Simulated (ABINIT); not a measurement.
## CdS (Greenockite): G0W0 with and without spin-orbit coupling

Is the spin-orbit change of the gap of CdS (Greenockite) the same in DFT and in GW?

Main program and level: ABINIT 10.8.3; PBE and many-body steps on it, plane waves.

The database entry behind the starting cell differs from later determinations by our own check (about 0.35 % long), so it need not match the best structure at ambient conditions.

### Step 1. Set-up

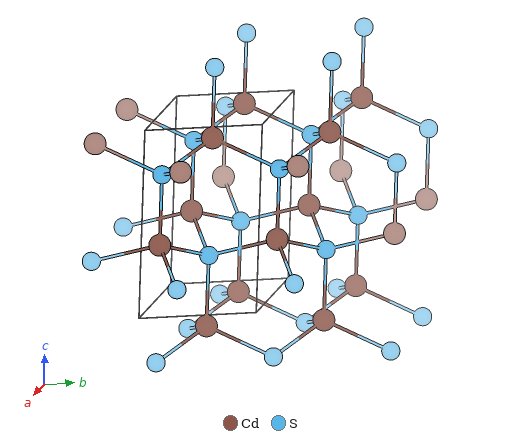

The starting structure, seen slightly off an axis (cadmium brown, sulfur blue). 2×2×1 cells are drawn. Some periodic images of atoms are drawn too.

The cell and positions come from the Crystallography Open Database and are kept as given unless a step says otherwise.

### Step 2. Empty states on the mesh, 3×3×2 mesh, 72 bands

This step: ABINIT 10.8.3; DFT, PBE, plane waves, norm-conserving pseudopotentials.

The sums over transitions need many empty states on a uniform mesh; this step solves for them.

Input file run.abi:

```
acell 3*1.0 Angstrom
rprim 
  4.149999999997 0.000000000001 0.000000000000
  -2.074999999999 3.594005425702 0.000000000000
  0.000000000000 0.000000000000 6.737000000000
ntypat 2
znucl 48 16
natom 4
typat 1 1 2 2
xred 
  0.333333333333 0.666666666667 0.000000000000
  0.666666666667 0.333333333333 0.500000000000
  0.333333333333 0.666666666667 0.375000000000
  0.666666666667 0.333333333333 0.875000000000
pp_dirpath "pseudos"
pseudos "Cd.upf, S.upf"
ecut 47
ngkpt 3 3 2
nshiftk 1
shiftk 0 0 0
kptopt 1
chksymbreak 0
iscf -2
irdden 1
istwfk *1
nband 72
nbdbuf 6
tolwfr 1e-09
nstep 60
prtvol 0
indata_prefix "in"
outdata_prefix "out"
tmpdata_prefix "tmp"
```

Launch:

```console
$ OMP_NUM_THREADS=1 mpirun -n 6 abinit run.abi > log
```

Numbers of over 12 decimals in the logs are rounded to 6 here.

Output:

```text
.Version 10.8.3 of ABINIT. v10.8.2 released Aug 2026.

 Symmetries : space group P6_3 m c (#186); Bravais hP (primitive hexag.)
[... echo of the input left out ...]
== DATASET  1 ==================================================================
-   mpi_nproc: 6, omp_nthreads: 1 (-1 if OMP is not activated)

--- !DatasetInfo
iteration_state: {dtset: 1, }
dimensions: {natom: 4, nkpt: 6, mband: 72, nsppol: 1, nspinor: 1, nspden: 1, mpw: 10458, }
cutoff_energies: {ecut:  47.0, pawecutdg:  -1.0, }
[...]
1.05078    1.05078    1.06036    1.09152    1.09152    1.12668    1.14023    1.14244
   1.14244    1.16723    1.16723    1.17376    1.23561    1.25428    1.27462    1.27571
 prteigrs : prtvol=0 or 1, do not print more k-points.

== END DATASET(S) ==============================================================
================================================================================

 -outvars: echo values of variables after computation  --------
            nband          72
             nkpt           6
          spgroup         186
 [... the other variables as echoed above ...]

 Calculation completed.
```

Run time: 22 s. Hardware: 6 MPI ranks of Arm Neoverse V2, shared host; peak memory 0.57 GiB; 2.2 min of CPU time.

This step gave:

```yaml
gap: 1.175 eV
k_of_the_valence_top: 0, 0, 0
k_of_the_conduction_bottom: 0, 0, 0
least_direct_gap: 1.175 eV
k_points_computed: 6
lowest_point_of_the_top_converged_band_above_the_valence_top: 25.80 eV
```

On this mesh the gap is 1.175 eV.

The density comes from a self-consistent run that is not shown.

### Step 3. Screening, 3×3×2 mesh, 66 bands, screening to 81.6 eV

The RPA dielectric matrix is built and inverted for each q.

This step: RPA screening on PBE, plane waves, norm-conserving pseudopotentials.

Edit run.abi of step 2 so:

```diff
@@ -22,10 +22,11 @@
 chksymbreak 0
-iscf -2
-irdden 1
 istwfk *1
-nband 72
-nbdbuf 6
-tolwfr 1e-09
-nstep 60
-prtvol 0
+occopt 1
+irdwfk 1
+optdriver 3
+nband 66
+ecuteps 3
+inclvkb 0
+awtr 1
+symchi 1
 indata_prefix "in"
```

Launch:

```console
$ OMP_NUM_THREADS=1 mpirun -n 8 abinit run.abi > log
```

Output:

```text
.Version 10.8.3 of ABINIT. v10.8.2 released Aug 2026.

 Symmetries : space group P6_3 m c (#186); Bravais hP (primitive hexag.)
[... echo of the input left out ...]
== DATASET  1 ==================================================================
-   mpi_nproc: 8, omp_nthreads: 1 (-1 if OMP is not activated)

--- !DatasetInfo
iteration_state: {dtset: 1, }
dimensions: {natom: 4, nkpt: 6, mband: 66, nsppol: 1, nspinor: 1, nspden: 1, mpw: 10458, }
cutoff_energies: {ecut:  47.0, pawecutdg:  -1.0, }
electrons: {nelect:   5.20000000E+01, charge:   0.00000000E+00, occopt:   1.00000000E+00, tsmear:   1.00000000E-02, }

 SCREENING: Calculation of the susceptibility and dielectric matrices

 Based on a program developped by R.W. Godby, V. Olevano, G. Onida, and L. Reining.
 Incorporated in ABINIT by V. Olevano, G.-M. Rignanese, and M. Torrent.
.Using double precision arithmetic ; gwpc =  8

[... cell and pseudopotentials left out ...]
--------------------------------------------------------------------------------

 ==== K-mesh for the wavefunctions ====
 Number of points in the irreducible wedge :     6
[... list of points left out ...]
 Together with 12 symmetry operations and time-reversal symmetry
 yields    18 points in the full Brillouin Zone.

 ==== Q-mesh for the screening function ====
 Number of points in the irreducible wedge :     6
[... list of points left out ...]
 Together with 12 symmetry operations and time-reversal symmetry
 yields    18 points in the full Brillouin Zone.

 setmesh: FFT mesh size selected  =    27x   27x   50
          total number of points  =        36450

 vcoul_init : cutoff-mode = AUXILIARY_FUNCTION
 q-points for optical limit:   1
     1)      0.000010    0.000020    0.000030

- screening: taking advantage of time-reversal symmetry
- Maximum band index for partially occupied states nbvw = 26
- Remaining bands to be divided among processors   nbcw = 40
- Number of bands treated by each node ~5

 Number of electrons calculated from density =   52.0000; Expected =   52.0000
 average of density, n =  0.076686
 r_s =    1.4602
 omega_plasma =   26.7124 [eV]

 calculating chi0 at frequencies [eV] :
  1    0.000000E+00    0.000000E+00
  2    0.000000E+00    2.671236E+01

--------------------------------------------------------------------------------
  q-point number  1        q = ( 0.000000, 0.000000, 0.000000) [r.l.u.]
--------------------------------------------------------------------------------
[... chi0 elements left out ...]
 For q-point:  0.000010 0.000020 0.000030
  dielectric constant =  14.6668
  dielectric constant without local fields =  15.5767

  Average fulfillment of the sum rule on Im[epsilon] for q-point    1 :     28.74  [%]
[... wings left out ...]
  q-point number  2        q = ( 0.333333, 0.000000, 0.000000) [r.l.u.]
--------------------------------------------------------------------------------
[... chi0 elements left out ...]
  Average fulfillment of the sum rule on Im[epsilon] for q-point    2 :     33.51  [%]

 [... 4 further q-points ...]
```

Run time: 6.1 s. Hardware: 8 MPI ranks; peak memory 1.6 GiB.

Numbers from this step:

| Item | Value |
| --- | --- |
| ε∞ with local fields, on this mesh, along the program's q direction | 14.67 |
| the same without local fields | 15.58 |
| plasma frequency | 26.71 eV |
| plane waves in the screening matrix | 159 |

Local fields lower ε∞ by 6 %. On a Γ-centred mesh this coarse the value itself is usually too large, while a short band sum pulls it down.

### Step 4. Scalar-relativistic

The self-energy is evaluated for the states that the input lists, and the levels follow from it, in one-shot runs by the linearised quasiparticle equation.

This step: G0W0 on PBE, plane waves, norm-conserving pseudopotentials.

Edit run.abi of step 3 so:

```diff
@@ -25,8 +25,15 @@
 irdwfk 1
-optdriver 3
+optdriver 4
 nband 66
+gwcalctyp 0
+ecutsigx 47
+symsigma 1
+nkptgw 1
+kptgw 
+  0.0000000000 0.0000000000 0.0000000000
+bdgw 
+  25 28
 ecuteps 3
-inclvkb 0
-awtr 1
-symchi 1
+irdscr 1
+ppmodel 1
 indata_prefix "in"
```

Output:

```text
.Version 10.8.3 of ABINIT. v10.8.2 released Aug 2026.

 Symmetries : space group P6_3 m c (#186); Bravais hP (primitive hexag.)
[... echo of the input left out ...]
== DATASET  1 ==================================================================
-   mpi_nproc: 8, omp_nthreads: 1 (-1 if OMP is not activated)

--- !DatasetInfo
iteration_state: {dtset: 1, }
dimensions: {natom: 4, nkpt: 6, mband: 66, nsppol: 1, nspinor: 1, nspden: 1, mpw: 10458, }
cutoff_energies: {ecut:  47.0, pawecutdg:  -1.0, }
electrons: {nelect:   5.20000000E+01, charge:   0.00000000E+00, occopt:   1.00000000E+00, tsmear:   1.00000000E-02, }

 SIGMA: Calculation of the GW corrections

 Based on a program developped by R.W. Godby, V. Olevano, G. Onida, and L. Reining.
 Incorporated in ABINIT by V. Olevano, G.-M. Rignanese, and M. Torrent.
.Using double precision arithmetic ; gwpc =  8

[... cell and pseudopotentials left out ...]
--------------------------------------------------------------------------------

 ==== K-mesh for the wavefunctions ====
 Number of points in the irreducible wedge :     6
[... list of points left out ...]
 Together with 12 symmetry operations and time-reversal symmetry
 yields    18 points in the full Brillouin Zone.

 ==== Q-mesh for screening function ====
 Number of points in the irreducible wedge :     6
[... list of points left out ...]
 Together with 12 symmetry operations and time-reversal symmetry
 yields    18 points in the full Brillouin Zone.

 vcoul_init : cutoff-mode = AUXILIARY_FUNCTION
 q-points for optical limit:   1
     1)      0.000010    0.000020    0.000030
 setmesh: FFT mesh size selected  =    45x   45x   80
          total number of points  =       162000

 Number of electrons calculated from density =   52.0000; Expected =   52.0000
 average of density, n =  0.076686
 r_s =    1.4602
 omega_plasma =   26.7124 [eV]

 === KS Band Gaps ===
  >>>> For spin  1
   Minimum direct gap =   1.1750 [eV], located at k-point      :   0.0000  0.0000  0.0000
   Fundamental gap    =   1.1750 [eV], Top of valence bands at :   0.0000  0.0000  0.0000
                                       Bottom of conduction at :   0.0000  0.0000  0.0000
 SIGMA fundamental parameters:
 PLASMON POLE MODEL  1
 number of plane-waves for SigmaX                10383
 number of plane-waves for SigmaC and W            159
 number of plane-waves for wavefunctions         10383
 number of bands                                    66
 number of independent spin polarizations            1
 number of spinorial components                      1
 number of k-points in IBZ                           6
 number of q-points in IBZ                           6
 number of symmetry operations                      12
 number of k-points in BZ                           18
 number of q-points in BZ                           18
 number of frequencies for dSigma/dE                 9
 frequency step for dSigma/dE [eV]                0.25
 number of omega for Sigma on real axis              0
 max omega for Sigma on real axis  [eV]           0.00
 zcut for avoiding poles [eV]                     0.10

 EPSILON^-1 parameters (SCR file):
 dimension of the eps^-1 matrix on file            159
 dimension of the eps^-1 matrix used               159
 number of plane-waves for wavefunctions         10383
 number of bands                                    66
 number of q-points in IBZ                           6
 number of frequencies                               2
 number of real frequencies                          1
 number of imag frequencies                          1

 matrix elements of self-energy operator (all in [eV])

 Perturbative Calculation

--- !SelfEnergy_ee
iteration_state: {dtset: 1, }
kpoint     : [   0.000,    0.000,    0.000, ]
spin       : 1
KS_gap     :    1.175
QP_gap     :    2.091
Delta_QP_KS:    0.916
data: !SigmaeeData |
     Band     E0 <VxcDFT>   SigX SigC(E0)      Z dSigC/dE  Sig(E)    E-E0       E
       25   4.259 -15.271 -18.229   2.874   0.786  -0.273 -15.337  -0.066   4.193
       26   4.259 -15.271 -18.229   2.874   0.786  -0.273 -15.337  -0.066   4.193
       27   5.434 -10.670  -6.577  -3.052   0.817  -0.224  -9.820   0.850   6.284
       28   7.023 -11.014  -6.546  -3.206   0.817  -0.223  -9.982   1.032   8.054

== END DATASET(S) ==============================================================
================================================================================

 -outvars: echo values of variables after computation  --------
           etotal      0.0000000000E+00
            nband          66
             nkpt           6
          spgroup         186
 [... the other variables as echoed above ...]

 Calculation completed.
```

Wall time 3.1 s (8 MPI ranks); peak memory 1.3 GiB; 24 s of CPU time.

This step gave:

| Item | Value |
| --- | --- |
| G0W0 gap on the points computed | 2.091 eV |
| starting gap on the mesh | 1.175 eV |
| k of the valence top | 0, 0, 0 |
| k of the conduction bottom | 0, 0, 0 |
| Z at the valence top | 0.786 |
| Z at the conduction bottom | 0.817 |
| least direct G0W0 gap on the computed points | 2.091 eV |

The gap on the mesh goes from 1.18 eV to 2.09 eV, a correction of +0.92 eV.

### Step 5. Empty states on the mesh, 3×3×2 mesh, 144 bands

This step: DFT, PBE with spin-orbit coupling, plane waves, norm-conserving pseudopotentials.

Edit run.abi of step 4 so:

```diff
@@ -17,2 +17,3 @@
 ecut 47
+nspinor 2
 ngkpt 3 3 2
@@ -22,18 +23,10 @@
 chksymbreak 0
+iscf -2
+irdden 1
 istwfk *1
-occopt 1
-irdwfk 1
-optdriver 4
-nband 66
-gwcalctyp 0
-ecutsigx 47
-symsigma 1
-nkptgw 1
-kptgw 
-  0.0000000000 0.0000000000 0.0000000000
-bdgw 
-  25 28
-ecuteps 3
-irdscr 1
-ppmodel 1
+nband 144
+nbdbuf 12
+tolwfr 1e-09
+nstep 60
+prtvol 0
 indata_prefix "in"
```

Launch:

```console
$ OMP_NUM_THREADS=1 mpirun -n 6 abinit run.abi > log
```

Output:

```text
.Version 10.8.3 of ABINIT. v10.8.2 released Aug 2026.

 Symmetries : space group P6_3 m c (#186); Bravais hP (primitive hexag.)
[... echo of the input left out ...]
== DATASET  1 ==================================================================
-   mpi_nproc: 6, omp_nthreads: 1 (-1 if OMP is not activated)

--- !DatasetInfo
iteration_state: {dtset: 1, }
dimensions: {natom: 4, nkpt: 6, mband: 144, nsppol: 1, nspinor: 2, nspden: 1, mpw: 10458, }
cutoff_energies: {ecut:  47.0, pawecutdg:  -1.0, }
[...]
1.14454    1.14454    1.16694    1.16694    1.16751    1.16751    1.17365    1.17365
   1.23573    1.23573    1.25394    1.25403    1.27219    1.27232    1.27692    1.28487
 prteigrs : prtvol=0 or 1, do not print more k-points.

== END DATASET(S) ==============================================================
================================================================================

 -outvars: echo values of variables after computation  --------
            nband         144
             nkpt           6
          spgroup         186
 [... the other variables as echoed above ...]

 Calculation completed.
```

It took 2.3 min on 6 MPI ranks; peak memory 0.75 GiB.

This step gave:

| Quantity | Value |
| --- | --- |
| gap | 1.159 eV |
| k of the valence top | 0, 0, 0 |
| k of the conduction bottom | 0, 0, 0 |
| least direct gap | 1.159 eV |
| k points computed | 6 |
| lowest point of the top converged band, above the valence top | 25.81 eV |

On this mesh the gap is 1.159 eV.

The density comes from a self-consistent run that is not shown, made with spin-orbit coupling and fully relativistic files.

### Step 6. Screening, 3×3×2 mesh, 132 bands, screening to 81.6 eV

This step: RPA screening on PBE with spin-orbit coupling, plane waves, norm-conserving pseudopotentials.

Edit run.abi of step 5 so:

```diff
@@ -23,10 +23,11 @@
 chksymbreak 0
-iscf -2
-irdden 1
 istwfk *1
-nband 144
-nbdbuf 12
-tolwfr 1e-09
-nstep 60
-prtvol 0
+occopt 1
+irdwfk 1
+optdriver 3
+nband 132
+ecuteps 3
+inclvkb 0
+awtr 1
+symchi 1
 indata_prefix "in"
```

Launch:

```console
$ OMP_NUM_THREADS=1 mpirun -n 8 abinit run.abi > log
```

Output:

```text
.Version 10.8.3 of ABINIT. v10.8.2 released Aug 2026.

 Symmetries : space group P6_3 m c (#186); Bravais hP (primitive hexag.)
[... echo of the input left out ...]
== DATASET  1 ==================================================================
-   mpi_nproc: 8, omp_nthreads: 1 (-1 if OMP is not activated)

--- !DatasetInfo
iteration_state: {dtset: 1, }
dimensions: {natom: 4, nkpt: 6, mband: 132, nsppol: 1, nspinor: 2, nspden: 1, mpw: 10458, }
cutoff_energies: {ecut:  47.0, pawecutdg:  -1.0, }
electrons: {nelect:   5.20000000E+01, charge:   0.00000000E+00, occopt:   1.00000000E+00, tsmear:   1.00000000E-02, }

 SCREENING: Calculation of the susceptibility and dielectric matrices

 Based on a program developped by R.W. Godby, V. Olevano, G. Onida, and L. Reining.
 Incorporated in ABINIT by V. Olevano, G.-M. Rignanese, and M. Torrent.
.Using double precision arithmetic ; gwpc =  8

[... cell and pseudopotentials left out ...]
--------------------------------------------------------------------------------

 ==== K-mesh for the wavefunctions ====
 Number of points in the irreducible wedge :     6
[... list of points left out ...]
 Together with 12 symmetry operations and time-reversal symmetry
 yields    18 points in the full Brillouin Zone.

 ==== Q-mesh for the screening function ====
 Number of points in the irreducible wedge :     6
[... list of points left out ...]
 Together with 12 symmetry operations and time-reversal symmetry
 yields    18 points in the full Brillouin Zone.

 setmesh: FFT mesh size selected  =    27x   27x   50
          total number of points  =        36450

 vcoul_init : cutoff-mode = AUXILIARY_FUNCTION
 q-points for optical limit:   1
     1)      0.000010    0.000020    0.000030

- screening: taking advantage of time-reversal symmetry
- Maximum band index for partially occupied states nbvw = 52
- Remaining bands to be divided among processors   nbcw = 80
- Number of bands treated by each node ~10

 Number of electrons calculated from density =   52.0000; Expected =   52.0000
 average of density, n =  0.076686
 r_s =    1.4602
 omega_plasma =   26.7124 [eV]

 calculating chi0 at frequencies [eV] :
  1    0.000000E+00    0.000000E+00
  2    0.000000E+00    2.671236E+01

--------------------------------------------------------------------------------
  q-point number  1        q = ( 0.000000, 0.000000, 0.000000) [r.l.u.]
--------------------------------------------------------------------------------
[... chi0 elements left out ...]
 For q-point:  0.000010 0.000020 0.000030
  dielectric constant =  14.6938
  dielectric constant without local fields =  15.6035

  Average fulfillment of the sum rule on Im[epsilon] for q-point    1 :     28.77  [%]
[... wings left out ...]
  q-point number  2        q = ( 0.333333, 0.000000, 0.000000) [r.l.u.]
--------------------------------------------------------------------------------
[... chi0 elements left out ...]
  Average fulfillment of the sum rule on Im[epsilon] for q-point    2 :     33.53  [%]

 [... 4 further q-points ...]
```

The job ended after 41 s (8 MPI ranks; peak memory 4.8 GiB).

Numbers from this step:

```yaml
eps_infinity_with_local_fields_on_this_mesh_along_the_program_s_q_direction: 14.69
the_same_without_local_fields: 15.60
plasma_frequency: 26.71 eV
plane_waves_in_the_screening_matrix: 159
```

[end of part 1 of 2]

[Paths, hosts, dates, memory and timing lines, banners, echoed tables and standing remarks are left out of the program output.]

[Logs are printed without paths, hosts, clocks, repeated set-up lines and the standing remarks that a program may print on its own settings, such as how far it seeks lower states.]

[Runs of the session that timed out or met a known fault of the program may be left out.]

[Hosts, paths, dates, database ids (printed as entryN), source tags and the programs' standing remarks are cut or masked in the printed files.]

[G0W0 gaps are taken among the corrected bands and points alone; a level outside them can change the order at an edge.]

[Where the unnamed code stands beside ABINIT at settings called matched, ABINIT's density can come from a denser mesh and the files from another edition; pairs whose starting gaps differed by over 0.03 eV were left out, so agreement reads better than it is.]
